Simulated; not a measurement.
# NH₃: geometry relaxation

The run: geometry relaxation of NH₃. Method and program: RKS PBE0-D4/def2-TZVP.

Figures and captions count atoms from 1; the log counts them from 0 in places.

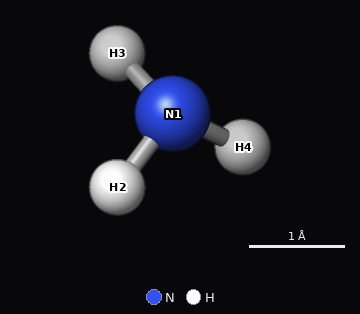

Fig. 1: The structure as given in the input (ball-and-stick view, seen at a tilt; atoms are numbered from 1 in the order of the input).

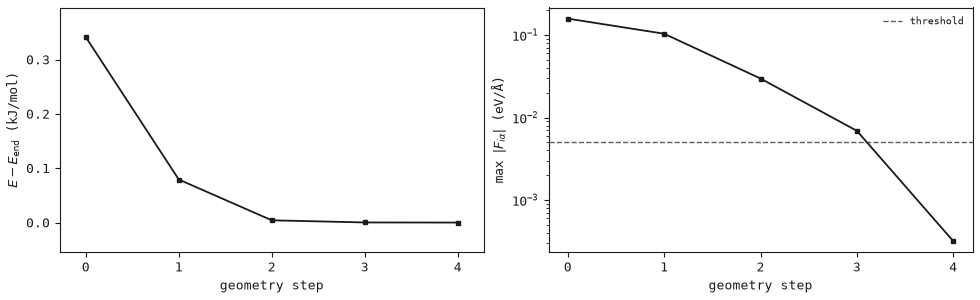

Fig. 2: Progress of the relaxation, step by step (the first geometry is step 0 here and step 1 in the log).

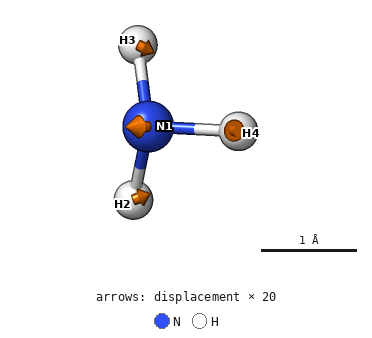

Fig. 3: The starting structure with the displacements as orange arrows, magnified 20 times (ball-and-stick view, seen at a tilt). The two geometries are laid on each other by the best rigid fit. The energy falls by 0.34 kJ/mol in 4 geometry steps. The largest force component goes from 0.16 to 0.00032 eV/Å. N1 moves most after the best rigid fit: 0.015 Å. By element the largest moves are N 0.015 Å, H 0.014 Å. (Atoms are counted from 1 in the order of the input.)

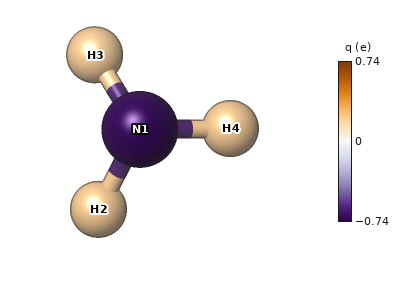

Fig. 4: Mulliken charges, as the colour of each atom (ball-and-stick view, seen on its broad side; atoms are numbered from 1 in the order of the input; Mulliken charges depend strongly on the basis). By element: N −0.70 and H +0.23 e.

These pictures come from the run below.

## Input
```yaml
crystal:
  periodic: [false, false, false]
  atoms:
    - {symbol: N, position_ang: [0.085904, -1.156775, 0.822054]}
    - {symbol: H, position_ang: [0.944793, -1.605331, 0.522685]}
    - {symbol: H, position_ang: [0.243342, -0.783641, 1.751839]}
    - {symbol: H, position_ang: [-0.647466, -1.854943, 0.870254]}
basis:
  gaussian: {orbitals: def2-TZVP}
hamiltonian: {xc: pbe0, dispersion: d4}
relax: {f_tol: 0.005, max_steps: 200}
```

Command:
```bash
dft run in.yaml --threads 4 --pin off --events-out ev --progress --plain --max-ram 9574MiB
```

## What the program printed
```
Functional definition: PBE0
  name "PBE0"
  cite "Adamo & Barone, J. Chem. Phys. 110, 6158 (1999) doi:10.1063/1.478522"
  cite "Perdew, Burke & Ernzerhof, Phys. Rev. Lett. 77, 3865 (1996) doi:10.1103/PhysRevLett.77.3865"
  parent pbe
  parameter a = 0.25
  parameter kappa = 0.804
  parameter beta = 0.06672455060314922
  exchange = (1 - a)*pbe_x(kappa = kappa, mu = beta*pi^2/3) + a*exact_x
  correlation = pbe_c(beta = beta)
287 factors; their error is unknown
mean field evaluation 1: about -1532.4471 eV, gradient 5.4e1 eV
mean field evaluation 2: about -1527.9837 eV, gradient 6.8e1 eV
mean field evaluation 4: about -1537.7973 eV, gradient 1.3e-1 eV
mean field evaluation 8: about -1537.7957 eV, gradient 2.2e-1 eV
mean field -1537.79578726 eV, -56.5129528265 hartree, gradient 4.3e-6 eV, S^2 0.000000; 0 other end points of the search recorded, 0 dependent functions left out
the calculation of the forces begins
reference -1537.79580365 eV, -56.5129534288 hartree; 5, 5 occupied and 44, 44 virtual orbitals, 287 factors
relax step   1: F+E_penalty+E_count = -1537.80488980 eV  Δ(F+E_penalty+E_count) = +0.000e0 eV  max|allowed force component| = 1.589e-1 eV/Å  Δτ_max = 0.0000 Å  (22 SCF iters, accepted)
these checks for a lower state are left out or cut short: starts, cluster_reference, orbital_swaps, neighbouring_geometries, increment
287 factors; their error is unknown
mean field evaluation 16: about -1537.7993 eV, gradient 6.2e-1 eV
mean field -1537.79850676 eV, -56.5130527661 hartree, gradient 8.7e-6 eV, S^2 0.000000; 0 other end points of the search recorded, 0 dependent functions left out
the calculation of the forces begins
reference -1537.79852309 eV, -56.5130533665 hartree; 5, 5 occupied and 44, 44 virtual orbitals, 287 factors
relax step   2: F+E_penalty+E_count = -1537.80760615 eV  Δ(F+E_penalty+E_count) = -2.716e-3 eV  max|allowed force component| = 1.042e-1 eV/Å  Δτ_max = 0.0082 Å  (25 SCF iters, accepted)
these checks for a lower state are left out or cut short: starts, cluster_reference, orbital_swaps, neighbouring_geometries, increment
287 factors; their error is unknown
mean field -1537.79927445 eV, -56.5130809784 hartree, gradient 8.6e-6 eV, S^2 0.000000; 0 other end points of the search recorded, 0 dependent functions left out
the calculation of the forces begins
reference -1537.79929075 eV, -56.5130815772 hartree; 5, 5 occupied and 44, 44 virtual orbitals, 287 factors
relax step   3: F+E_penalty+E_count = -1537.80838414 eV  Δ(F+E_penalty+E_count) = -7.780e-4 eV  max|allowed force component| = 2.978e-2 eV/Å  Δτ_max = 0.0070 Å  (26 SCF iters, accepted)
these checks for a lower state are left out or cut short: starts, cluster_reference, orbital_swaps, neighbouring_geometries, increment
287 factors; their error is unknown
mean field evaluation 32: about -1537.7992 eV, gradient 2.2e-1 eV
mean field -1537.79930835 eV, -56.5130822242 hartree, gradient 8.6e-6 eV, S^2 0.000000; 0 other end points of the search recorded, 0 dependent functions left out
the calculation of the forces begins
reference -1537.79932464 eV, -56.5130828226 hartree; 5, 5 occupied and 44, 44 virtual orbitals, 287 factors
relax step   4: F+E_penalty+E_count = -1537.80842525 eV  Δ(F+E_penalty+E_count) = -4.111e-5 eV  max|allowed force component| = 6.910e-3 eV/Å  Δτ_max = 0.0019 Å  (25 SCF iters, accepted)
these checks for a lower state are left out or cut short: starts, cluster_reference, orbital_swaps, neighbouring_geometries, increment
287 factors; their error is unknown
mean field -1537.79931155 eV, -56.5130823416 hartree, gradient 8.6e-6 eV, S^2 0.000000; 0 other end points of the search recorded, 0 dependent functions left out
the calculation of the forces begins
reference -1537.79932783 eV, -56.5130829400 hartree; 5, 5 occupied and 44, 44 virtual orbitals, 287 factors
relax step   5: F+E_penalty+E_count = -1537.80842726 eV  Δ(F+E_penalty+E_count) = -2.009e-6 eV  max|allowed force component| = 3.166e-4 eV/Å  Δτ_max = 0.0002 Å  (26 SCF iters, accepted)
287 factors; their error is unknown
mean field -1537.79931155 eV, -56.5130823416 hartree, gradient 8.6e-6 eV, S^2 0.000000; 1 other end points of the search recorded, 0 dependent functions left out
the calculation of the forces begins
reference -1537.79932783 eV, -56.5130829400 hartree; 5, 5 occupied and 44, 44 virtual orbitals, 287 factors
Total energy: -1537.80844354 eV, -56.5134179362 hartree
Atom 0 at     0.085133    -1.144181     0.813193 Å, force     0.000005     0.000317    -0.000209 eV/Å
Atom 1 at     0.937178    -1.610442     0.527003 Å, force     0.000171    -0.000167    -0.000093 eV/Å
Atom 2 at     0.239103    -0.792712     1.750236 Å, force    -0.000024     0.000061     0.000248 eV/Å
Atom 3 at    -0.634840    -1.853354     0.876400 Å, force    -0.000152    -0.000211     0.000055 eV/Å
Dipole moment:     0.089477    -0.257751     0.223369 e Å
```

## Trajectory as extended XYZ (Å, eV, eV/Å), 5 frames, from step=1 to step=5
```
4
Properties=species:S:1:pos:R:3:forces:R:3 step=1 energy=-1537.80489
N     0.0859   -1.1568    0.8221    0.0724   0.1042  -0.0283
H     0.9448   -1.6053    0.5227   -0.1553  -0.0255   0.0515
H     0.2433   -0.7836    1.7518   -0.0760  -0.1184  -0.0874
H    -0.6475   -1.8549    0.8703    0.1589   0.0397   0.0642
4
Properties=species:S:1:pos:R:3:forces:R:3 step=2 energy=-1537.80761
N     0.0858   -1.1512    0.8183    0.0261   0.1042  -0.0548
H     0.9400   -1.6076    0.5250   -0.0251  -0.0375   0.0092
H     0.2408   -0.7886    1.7502   -0.0261  -0.0364   0.0109
H    -0.6401   -1.8533    0.8734    0.0251  -0.0303   0.0346
4
Properties=species:S:1:pos:R:3:forces:R:3 step=3 energy=-1537.80838
N     0.0856   -1.1455    0.8143   -0.0110   0.0298  -0.0262
H     0.9372   -1.6100    0.5265    0.0186  -0.0140  -0.0018
H     0.2390   -0.7921    1.7500    0.0046   0.0024   0.0228
H    -0.6352   -1.8530    0.8760   -0.0121  -0.0182   0.0052
4
Properties=species:S:1:pos:R:3:forces:R:3 step=4 energy=-1537.80842
N     0.0851   -1.1441    0.8131    0.0016  -0.0061   0.0050
H     0.9373   -1.6105    0.5270   -0.0062   0.0035   0.0024
H     0.2391   -0.7927    1.7504   -0.0009  -0.0027  -0.0069
H    -0.6349   -1.8534    0.8764    0.0055   0.0053  -0.0005
4
Properties=species:S:1:pos:R:3:forces:R:3 step=5 energy=-1537.80843
N     0.0851   -1.1442    0.8132    0.0000   0.0003  -0.0002
H     0.9372   -1.6104    0.5270    0.0002  -0.0002  -0.0001
H     0.2391   -0.7927    1.7502    0.0000   0.0001   0.0002
H    -0.6348   -1.8534    0.8764   -0.0002  -0.0002   0.0001
```

## Results in brief

| quantity | value |
| --- | --- |
| outcome | converged |
| total energy | −1537.8084 eV |
| mean-field energy | −1537.7993 eV |
| dispersion energy | −0.0091 eV |
| SCF solution under orbital rotations | stable |
| largest force (length of the vector) at the end | under 0.001 eV/Å |
| dipole moment | 1.69 D |
| hardware | 4 threads of AMD EPYC, 31 GiB of memory available, shared host |
| peak memory | 0.52 GiB |

Timing: the PBE0-D4/def2-TZVP relaxation behind this (4 atoms in its input) took 0.45 s (wall time) on 4 threads of AMD EPYC 9R45. The machine was shared, so the time is rough. The program was a development build.
